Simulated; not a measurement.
## Single-point calculation, with input and output: GdBi2BrO4

System: GdBi2BrO4 (P4/mmm, 8 atoms in the cell).
Method: DFT, PBEsol, plane waves, PAW, Ueff = 1 eV on Gd f, spin-polarised.

The structure derives from an entry of the Crystallography Open Database. Figures and captions count atoms from 1; the log counts them from 0 in places.

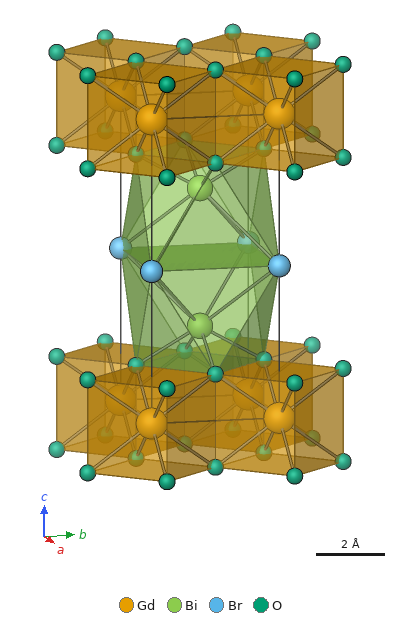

Figure 1. The structure as given in the input (polyhedral view of the cell of the calculation, seen slightly off an axis; polyhedra are completed across the faces of the cell).

**Key numbers**

- outcome: converged
- space group (tolerance 0.01 Å): P4/mmm (123)
- electrons treated: 79
- free energy: −38697.7680 eV
- Fermi energy: 9.964 eV
- net moment of the cell: 7.00 μB
- integrated absolute moment: 7.00 μB
- pressure: −1.00 GPa
- largest force (length of the vector): 0.116 eV/Å
- hardware: 8 threads of Intel Xeon @ 2.70GHz, 189 GiB of memory available, shared host
- wall time: 17 s (CPU time 1.7 min)
- peak memory: 1.1 GiB

**Notes**

Settings chosen away from the usual ones: hamiltonian.hubbard = {"sites": [{"species": "Gd", "l": "f", "u_eff": 1.0}], "double_counting": "amf"}. DFT+U on an f shell has many self-consistent states, and spin–orbit coupling is left out here.

**The input**
```yaml
crystal:
  lattice:
    - [3.895799934, 0.0, 0.0]
    - [0.0, 3.895799934, 0.0]
    - [0.0, 0.0, 9.1719998446]
  atoms:
    - { symbol: Gd, position: [0.0, 0.0, 0.0], spin: 7.0 }
    - { symbol: Bi, position: [0.5, 0.5, 0.7265] }
    - { symbol: Bi, position: [0.5, 0.5, 0.2735] }
    - { symbol: Br, position: [0.0, 0.0, 0.5] }
    - { symbol: O, position: [0.5, 0.0, 0.847] }
    - { symbol: O, position: [0.0, 0.5, 0.847] }
    - { symbol: O, position: [0.5, 0.0, 0.153] }
    - { symbol: O, position: [0.0, 0.5, 0.153] }
basis:
  ecutwfc: 420
  ecutrho_ratio: 4
kpoints:
  mp_grid: { grid: [6, 6, 4] }
hamiltonian:
  xc: pbesol
  hubbard: { sites: [{ species: Gd, l: f, u_eff: 1.0 }], double_counting: amf }
scf:
  occupations: { method: gaussian, width: 0.05 }
output:
  forces: true
  stress: true
magnetization:
  spin_polarized: true
```

Command:
```bash
dft run input.yaml --threads 8 --pin off --max-ram 15360MiB --backend cpu --events-out ev --progress --plain --runs-dir out
```

**Output**
```
Gd: projections on atomic orbitals take those of the free atom [Kr 4d10] 4f7 5s2 5p6 5d1 6s2, of charge +0.00 (hamiltonian.pseudopotentials.projection_atoms); the dataset's partial waves leave at most 2.5e-4 of an orbital's norm unspanned inside its sphere
Bi: projections on atomic orbitals take those of the free atom [Xe 4f14] 5d10 6s2 6p3, of charge +0.00 (hamiltonian.pseudopotentials.projection_atoms); the dataset's partial waves leave at most 4.7e-5 of an orbital's norm unspanned inside its sphere
Br: projections on atomic orbitals take those of the free atom [Ar 3d10] 4s2 4p5, of charge +0.00 (hamiltonian.pseudopotentials.projection_atoms); the dataset's partial waves leave at most 2.8e-6 of an orbital's norm unspanned inside its sphere
O: projections on atomic orbitals take those of the free atom [He] 2s2 2p4, of charge +0.00 (hamiltonian.pseudopotentials.projection_atoms); the dataset's partial waves leave at most 1.9e-8 of an orbital's norm unspanned inside its sphere
Engine: dft, x86_64-unknown-linux-gnu
Pseudopotentials: kind: paw
Pseudopotential: Gd, paw, valence charge 18, recommended cutoff 420 eV (normal), Gd.paw
Pseudopotential: Bi, paw, valence charge 15, recommended cutoff 420 eV (normal), Bi.paw
Pseudopotential: Br, paw, valence charge 7, recommended cutoff 420 eV (normal), Br.paw
Pseudopotential: O, paw, valence charge 6, recommended cutoff 420 eV (normal), O.paw
Functional definition: PBEsol
  exchange = pbesol_x
  correlation = pbesol_c
Crystal: 8 atoms, lattice volume = 139.206 Å³
Basis set: ecut = 420 eV, 2719 PW (Γ), exchange–correlation on 54×54×128 points (8 copies of the dense FFT grid, shifted against one another)
Bands: 52, of which v1, the nominal top of the filled ones, is band 40 counted from 1 (39 counted from 0)
Symmetry: 16 space group operations
Space group: P4/mmm (ITA 123), of the structure as read, at distance tolerance 5.2e-5 Å
Magnetic group: BNS 123.339 (UNI 999), of the structure as read, at distance tolerance 5.2e-5 Å
k-points: 30 of 144
Non-local potential: Gd, projectors of the file, l = 0: 3, l = 1: 2, l = 2: 2, l = 3: 3
Non-local potential: Bi, projectors of the file, l = 0: 2, l = 1: 2, l = 2: 2, l = 3: 2
Non-local potential: Br, projectors of the file, l = 0: 2, l = 1: 2, l = 2: 2
Non-local potential: O, projectors of the file, l = 0: 2, l = 1: 2, l = 2: 1
PAW form: soft (Blöchl's): semilocal exchange-correlation on the pseudo side does not see the compensation charge
PAW frozen core: Gd, regenerated for the run's functional, and the local potential with it (the file was generated under x = pbe(κ = 0.804, μ = 0.2195149727645171), c = pbe(β = 0.06672455060314922))
PAW frozen core: Bi, regenerated for the run's functional, and the local potential with it (the file was generated under x = pbe(κ = 0.804, μ = 0.2195149727645171), c = pbe(β = 0.06672455060314922))
PAW frozen core: Br, regenerated for the run's functional, and the local potential with it (the file was generated under x = pbe(κ = 0.804, μ = 0.2195149727645171), c = pbe(β = 0.06672455060314922))
PAW frozen core: O, regenerated for the run's functional, and the local potential with it (the file was generated under x = pbe(κ = 0.804, μ = 0.2195149727645171), c = pbe(β = 0.06672455060314922))
PAW one-centre angular grid: Gd, 590 points (default); XC on 64 Gauss nodes
PAW one-centre angular grid: Bi, 590 points (default); XC on 64 Gauss nodes
PAW one-centre angular grid: Br, 110 points (default); XC on 64 Gauss nodes
PAW one-centre angular grid: O, 110 points (default); XC on 64 Gauss nodes
Initial density: superposition of atomic densities (chi_scale 0.1, normalization cell, long waves kept (reshape's long-wave potential 0.19 eV rms))
Starting moments: Σ|m| = 7 μB on 1 of 8 sites
Initial wavefunctions: pseudopotential atomic-orbital guess
Functional: x = pbesol(κ = 0.804, μ = 0.12345679012345678), c = pbesol(β = 0.046)
SCF iter   1: F=—  HF=-38709.144681 eV  |F-HF|=—  |Δ(HF+E_count)|=         —  Δρ=4.00e-1 (↑1.41e-1 ↓4.00e-1)  dr2=6.58e2  dr2_m=2.52e1  M=1.119 μB ∫|m|=1.122 μB  β_m=0.30  ethr=3.10e-3  ⟨swp⟩=6.5  Hψ=11648  notcnv=0  defer=1
preconditioner: auto → Kerker (q_TF=auto, 2.482 Å⁻¹)  [metal: Δε(μ)=0.013 eV  Ē_g=14.948 eV  σ=0.050 eV  W_gap=0.14  n_scr=38 (ndim 8)  ℏωp=27.6 eV  f_vac=0.000  D(μ)=10.62/eV (n_scr^D=126)]
spin=Collinear: Kerker preconditioning applied to the charge; magnetization (m = ρ↑ − ρ↓) channel mixes plain (no charge-response kernel on spin).
SCF iter   2: F=—  HF=-38812.433726 eV  |F-HF|=—  |Δ(HF+E_count)|=    1.03e2  Δρ=4.30e-1 (↑4.30e-1 ↓2.48e-1)  dr2=7.65e2  dr2_m=1.26e1  M=0.310 μB ∫|m|=0.430 μB  β_m=0.30  ethr=3.10e-3  ⟨swp⟩=7.2  Hψ=10465  notcnv=0  defer=316
SCF iter   3: F=—  HF=-38701.510321 eV  |F-HF|=—  |Δ(HF+E_count)|=    1.11e2  Δρ=2.24e-1 (↑9.02e-2 ↓2.24e-1)  dr2=1.42e2  dr2_m=6.40e0  M=4.027 μB ∫|m|=4.180 μB  β_m=1.00  ethr=3.10e-3  ⟨swp⟩=5.2  Hψ=9910  notcnv=0  defer=221
SCF iter   4: F=—  HF=-38810.543287 eV  |F-HF|=—  |Δ(HF+E_count)|=    1.09e2  Δρ=4.60e-1 (↑2.08e-1 ↓4.60e-1)  dr2=7.70e2  dr2_m=2.18e1  M=0.113 μB ∫|m|=0.287 μB  β_m=0.30  ethr=3.10e-3  ⟨swp⟩=5.0  Hψ=9461  notcnv=0  defer=346
SCF iter   5: F=—  HF=-38695.104334 eV  |F-HF|=—  |Δ(HF+E_count)|=    1.15e2  Δρ=1.95e-1 (↑1.53e-1 ↓1.95e-1)  dr2=5.42e0  dr2_m=3.79e1  M=6.944 μB ∫|m|=6.945 μB  β_m=1.00  ethr=3.10e-3  ⟨swp⟩=6.2  Hψ=10065  notcnv=0  defer=282
SCF iter   6: F=—  HF=-38693.635113 eV  |F-HF|=—  |Δ(HF+E_count)|=    1.47e0  Δρ=2.71e-1 (↑2.71e-1 ↓5.17e-2)  dr2=1.59e2  dr2_m=1.67e1  M=3.841 μB ∫|m|=4.020 μB  β_m=0.30  ethr=3.10e-3  ⟨swp⟩=5.8  Hψ=9783  notcnv=0  defer=239
SCF iter   7: F=—  HF=-38717.388426 eV  |F-HF|=—  |Δ(HF+E_count)|=    2.38e1  Δρ=5.01e-1 (↑9.53e-2 ↓5.01e-1)  dr2=6.30e2  dr2_m=5.56e1  M=0.461 μB ∫|m|=0.635 μB  β_m=0.30  ethr=3.10e-3  ⟨swp⟩=4.2  Hψ=9034  notcnv=0  defer=324
SCF iter   8: F=—  HF=-38695.485851 eV  |F-HF|=—  |Δ(HF+E_count)|=    2.19e1  Δρ=1.46e-1 (↑8.69e-2 ↓1.46e-1)  dr2=7.33e0  dr2_m=1.68e1  M=6.693 μB ∫|m|=6.703 μB  β_m=1.00  ethr=3.10e-3  ⟨swp⟩=5.1  Hψ=8367  notcnv=0  defer=228
SCF iter   9: F=—  HF=-38691.291106 eV  |F-HF|=—  |Δ(HF+E_count)|=    4.19e0  Δρ=2.75e-2 (↑2.52e-2 ↓2.75e-2)  dr2=1.85e0  dr2_m=6.17e-1  M=7.000 μB ∫|m|=7.012 μB  β_m=1.00  ethr=3.10e-3  ⟨swp⟩=3.9  Hψ=7166  notcnv=0  defer=265
SCF iter  10: F=—  HF=-38693.807890 eV  |F-HF|=—  |Δ(HF+E_count)|=    2.52e0  Δρ=1.22e-2 (↑1.22e-2 ↓1.13e-2)  dr2=1.39e0  dr2_m=1.76e-3  M=7.000 μB ∫|m|=7.002 μB  β_m=0.30  ethr=2.34e-3  ⟨swp⟩=1.9  Hψ=5007  notcnv=0  defer=279
Mixer restart at iter 10: flushing history
spin-set hold released at iteration 10 (site moments contracting): the magnetisation degrees of freedom join the quasi-Newton model from the next iteration; the mixer history was flushed
SCF iter  11: F=—  HF=-38695.843694 eV  |F-HF|=—  |Δ(HF+E_count)|=    2.04e0  Δρ=8.17e-3 (↑8.17e-3 ↓7.75e-3)  dr2=7.28e-1  dr2_m=7.18e-4  M=7.000 μB ∫|m|=7.000 μB  β_m=0.65  ethr=1.76e-3  ⟨swp⟩=2.0  Hψ=4882  notcnv=0  defer=280
SCF iter  12: F=—  HF=-38697.903287 eV  |F-HF|=—  |Δ(HF+E_count)|=    2.06e0  Δρ=7.70e-3 (↑7.41e-3 ↓7.70e-3)  dr2=3.46e-1  dr2_m=2.51e-3  M=7.000 μB ∫|m|=7.003 μB  β_m=0.53  ethr=9.22e-4  ⟨swp⟩=4.3  Hψ=7749  notcnv=0  defer=216
SCF iter  13: F=—  HF=-38697.774038 eV  |F-HF|=—  |Δ(HF+E_count)|=   1.29e-1  Δρ=1.89e-3 (↑1.89e-3 ↓1.79e-3)  dr2=5.71e-2  dr2_m=4.82e-4  M=7.000 μB ∫|m|=7.000 μB  β_m=0.77  ethr=4.38e-4  ⟨swp⟩=3.6  Hψ=6312  notcnv=0  defer=214
SCF iter  14: F=—  HF=-38697.769842 eV  |F-HF|=—  |Δ(HF+E_count)|=   4.20e-3  Δρ=9.72e-4 (↑9.72e-4 ↓8.69e-4)  dr2=1.52e-2  dr2_m=1.89e-5  M=7.000 μB ∫|m|=7.000 μB  β_m=0.88  ethr=7.23e-5  ⟨swp⟩=2.5  Hψ=4735  notcnv=0  defer=214
SCF iter  15: F=—  HF=-38697.768345 eV  |F-HF|=—  |Δ(HF+E_count)|=   1.50e-3  Δρ=4.28e-4 (↑4.28e-4 ↓4.15e-4)  dr2=3.09e-3  dr2_m=7.83e-6  M=7.000 μB ∫|m|=7.001 μB  β_m=0.92  ethr=1.93e-5  ⟨swp⟩=2.5  Hψ=4451  notcnv=0  defer=214
SCF iter  16: F=—  HF=-38697.768239 eV  |F-HF|=—  |Δ(HF+E_count)|=   1.07e-4  Δρ=2.44e-4 (↑2.36e-4 ↓2.44e-4)  dr2=7.44e-4  dr2_m=4.69e-6  M=7.000 μB ∫|m|=7.001 μB  β_m=0.96  ethr=3.92e-6  ⟨swp⟩=2.0  Hψ=4404  notcnv=0  defer=215
SCF iter  17: F=—  HF=-38697.768023 eV  |F-HF|=—  |Δ(HF+E_count)|=   2.15e-4  Δρ=1.41e-4 (↑1.41e-4 ↓1.23e-4)  dr2=2.89e-4  dr2_m=2.77e-7  M=7.000 μB ∫|m|=7.001 μB  β_m=0.93  ethr=9.41e-7  ⟨swp⟩=2.0  Hψ=5649  notcnv=0  defer=216
SCF iter  18: F=—  HF=-38697.767965 eV  |F-HF|=—  |Δ(HF+E_count)|=   5.81e-5  Δρ=5.03e-5 (↑4.31e-5 ↓5.03e-5)  dr2=5.06e-5  dr2_m=1.47e-7  M=7.000 μB ∫|m|=7.001 μB  β_m=0.96  ethr=3.66e-7  ⟨swp⟩=2.0  Hψ=4997  notcnv=0  defer=216
SCF iter  19: F=—  HF=-38697.767970 eV  |F-HF|=—  |Δ(HF+E_count)|=   4.59e-6  Δρ=1.91e-5 (↑1.90e-5 ↓1.91e-5)  dr2=8.26e-6  dr2_m=1.51e-8  M=7.000 μB ∫|m|=7.001 μB  β_m=0.98  ethr=6.40e-8  ⟨swp⟩=2.0  Hψ=4720  notcnv=0  defer=216
SCF iter  20: F=—  HF=-38697.767970 eV  |F-HF|=—  |Δ(HF+E_count)|=   1.74e-7  Δρ=8.55e-6 (↑7.89e-6 ↓8.55e-6)  dr2=1.77e-6  dr2_m=2.86e-9  M=7.000 μB ∫|m|=7.001 μB  β_m=0.99  ethr=1.05e-8  ⟨swp⟩=2.0  Hψ=5142  notcnv=0  defer=216
SCF iter  21: F=—  HF=-38697.767970 eV  |F-HF|=—  |Δ(HF+E_count)|=   1.72e-7  Δρ=4.57e-6 (↑4.57e-6 ↓4.30e-6)  dr2=4.03e-7  dr2_m=6.03e-10  M=7.000 μB ∫|m|=7.001 μB  β_m=0.99  ethr=2.24e-9  ⟨swp⟩=2.0  Hψ=4832  notcnv=0  defer=216
SCF iter  22: F=-38697.767970 eV  HF=-38697.767970 eV  |F-HF|=5.04e-8  |Δ(HF+E_count)|=   3.40e-8  Δρ=2.46e-6 (↑2.46e-6 ↓2.43e-6)  dr2=7.40e-8  dr2_m=1.83e-10  M=7.000 μB ∫|m|=7.001 μB  ethr=1.27e-10  ⟨swp⟩=13.3  Hψ=17971  notcnv=0
SCF 1 converged in 22 iterations: F = -38697.767970 eV  dr2 = 7.40e-8
  greatest PAW one-centre occupation: 0.999 electrons in one spin orbital (limit 2), on the Gd atom at site 0 (counted from 0), in its partial waves of l = 0
```

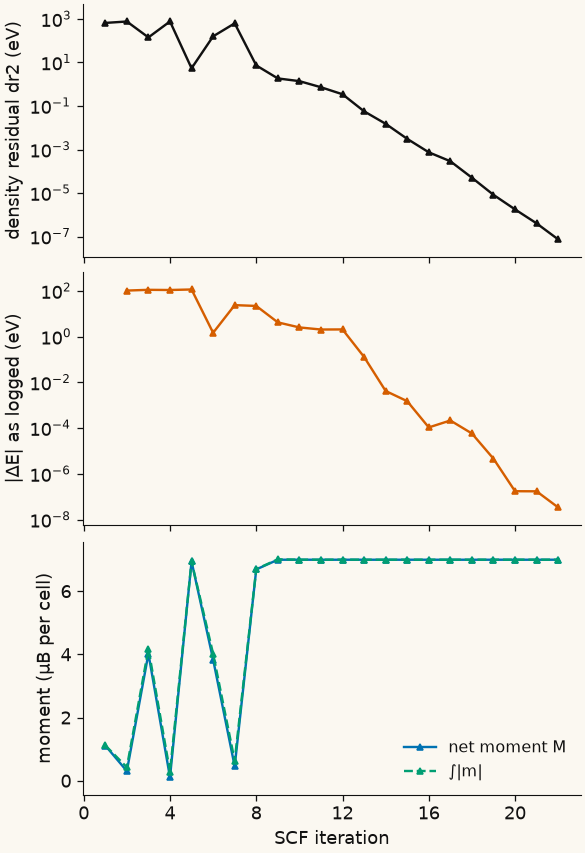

Figure 2. Convergence of the self-consistent field: density residual dr2, size of the energy change and magnetic moment against the SCF iteration. The residual falls unevenly and jumps up by a factor of two or more 3 times on the way down. The net moment goes from 1.1 to 7.0 μB per cell, with excursions between 0.1 and 7.0 on the way.

```
SCF converged after 22 iterations
Magnetization: 7.0000 μB (43.0000 up, 36.0000 down)
Absolute magnetization: 7.0012 μB (∫|ρ↑−ρ↓|, with the PAW one-centre terms)
Spin contamination: 0.0066 ħ² per cell (⟨S²⟩ above its minimum at these occupations)
Per-site moments (μB) at R_I (Å): [(6.824093529234815, 0.9903101866889765), (0.000934365557871025, 0.9238378172036803), (0.0009343655578708402, 0.9238378172036803), (0.001171839324005625, 1.4232421785581957), (0.0053571689286577556, 0.9238378172036803), (0.0053571689286581155, 0.9238378172036803), (0.005357168928657386, 0.9238378172036803), (0.005357168928657704, 0.9238378172036803)]
Free energy (F): -38697.767970 eV
Harris-Foulkes:  -38697.767970 eV  (|F-HF|=5.04e-8)
Internal energy: -38697.767970 eV  (E = F + TS)
E sigma→0 (E₀):  -38697.767970 eV
Fermi energy:    9.963578 eV
--- Per-component energies (eV) ---
  E_band       = -180.854504
  E_kinetic    = 1839.849166
  E_local      = -8262.348897  (includes V_loc(G=0)·N_el)
  E_nonlocal   = 1689.140095
  E_hartree    = 3206.202392
  E_xc         = -1087.677489
  E_vxc        = -1021.678644  (∫ρ·V_xc dr)
  E_hubbard    = -0.000446  (on-site DFT+U / exact-exchange correction)
  E_vhub       = -0.000893  (the Hubbard potential's part of the band-sum identity)
  E_paw        = -30179.979331  (= ΣΔE_a)
  E_vpaw       = -838.213822  (= ΣTr[D̂ρ^β])
  E_aug_tail   = 0.008795  (compensation charges beyond the density's cutoff)
  E_ewald      = -5904.036351
  E_core_change = 1.074097  (= ΣΔE_core)
  E_smearing   = -0.000000  (= −TS)
  E_closure    = -0.000000  (closes the sum)
  Σ components = -38697.767970   (vs F -38697.767970, Δ=0.00e0)
DFT+U double counting: amf (around mean field; hamiltonian.hubbard.double_counting)
--- Forces (eV/Å), atoms counted from 1 ---
  atom   1  Gd     0.00000000     0.00000000     0.00000000
  atom   2  Bi     0.00000000     0.00000000     0.11574796
  atom   3  Bi     0.00000000     0.00000000    -0.11574796
  atom   4  Br    -0.00000000     0.00000000     0.00000000
  atom   5  O      0.00000000     0.00000000    -0.00758147
  atom   6  O      0.00000000     0.00000000    -0.00758147
  atom   7  O      0.00000000     0.00000000     0.00758147
  atom   8  O      0.00000000     0.00000000     0.00758147
  max |Σ_I F_I| component: 6.41e-30 eV/Å
--- Stress (GPa, compression-positive) ---
       -1.010220       0.000000       0.000000
        0.000000      -1.010220       0.000000
        0.000000       0.000000      -0.988090
  P = ⅓ Tr σ = -1.0028 GPa (-10.028 kbar)
Occupation matrices written to [file]
```

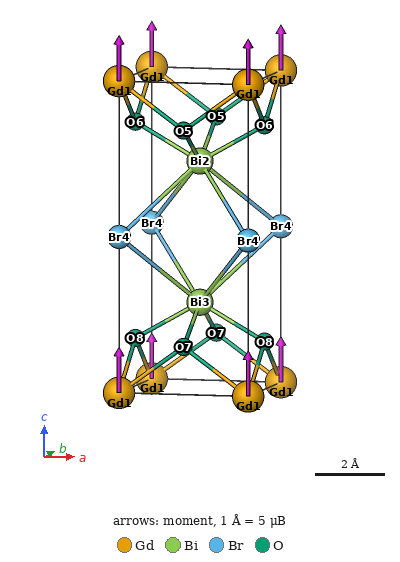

Figure 3. Magnetic moments of the sites as pink arrows (ball-and-stick view of the cell of the calculation, seen slightly off an axis; atoms are numbered from 1 in the order of the input); small moments hardly show. The run is collinear, so the axis drawn is arbitrary. Site moments: Gd1 (6.82 μB). They are counted near the atoms and needn't add up to the moment of the cell.

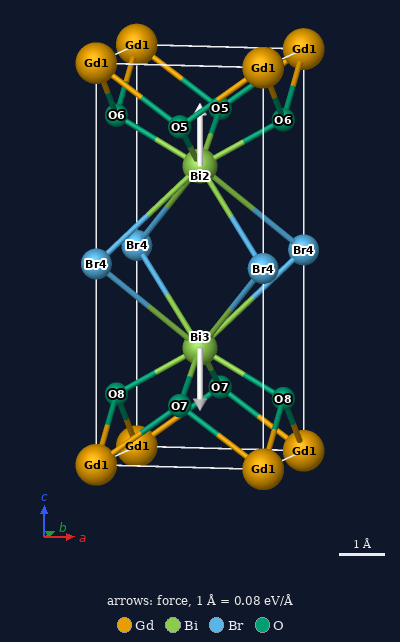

Figure 4. Forces on the atoms as white arrows (ball-and-stick view of the cell of the calculation, seen slightly off an axis; atoms are numbered from 1 in the order of the input); the smallest are left out. The largest act on Bi2, Bi3 (0.12 eV/Å). The geometry is not a stationary point of this energy.
